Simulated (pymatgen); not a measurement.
# SrSi seen with X-rays and with neutrons

SrSi in the orthorhombic space group Cmcm, with a = 4.830 Å, b = 11.330 Å and c = 4.040 Å. Both patterns were computed from this one structure by kinematic theory, for Ag Kα radiation (0.5609 Å) and neutrons of 1.909 Å (nuclear scattering alone). The axis Q = 4π sin θ/λ doesn’t depend on the wavelength, so lines of the same planes stand at the same place.

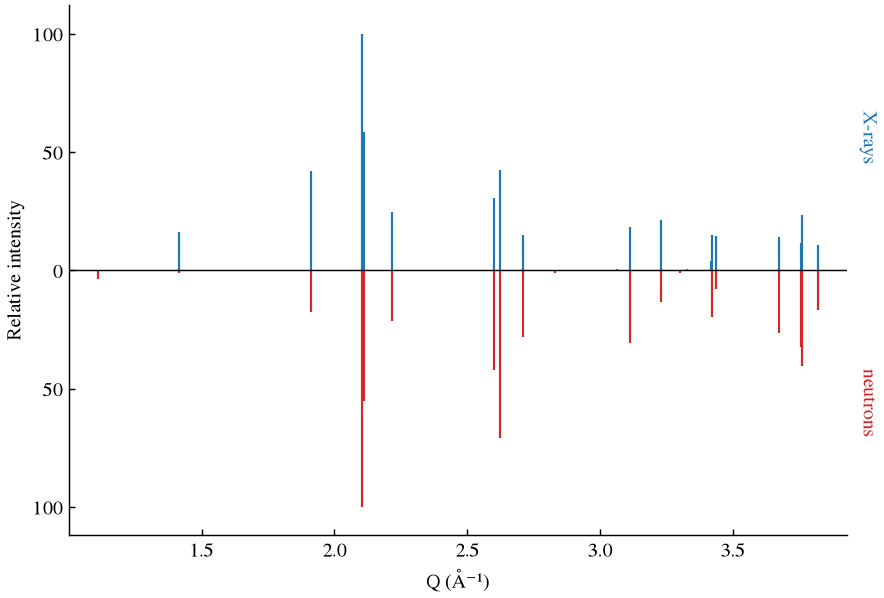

(111), at d = 2.989 Å, is the strongest line with both in the range shown. (131) goes from 42 % with X-rays to 71 % with neutrons. X-rays scatter from electrons, so Sr with 38 of them outweighs Si with 14, and the atoms' scattering falls off towards high Q. Neutrons scatter from nuclei, without such a fall-off, and with scattering lengths that have nothing to do with the number of electrons: 7.0 fm for Sr and 4.1 fm for Si. The X-ray pattern was computed with a B factor of 0.3 Å², the neutron pattern with the atoms at rest. Both patterns are scaled to their strongest line in the range shown; lines under about 0.5 % are missing.

Wall times of the underlying runs (pymatgen, SrSi), all on 1 thread of Arm Neoverse V1, shared host:

| run | wall time |
| --- | --- |
| X-ray powder pattern | 1.6 s |
| neutron powder pattern | 1.5 s |
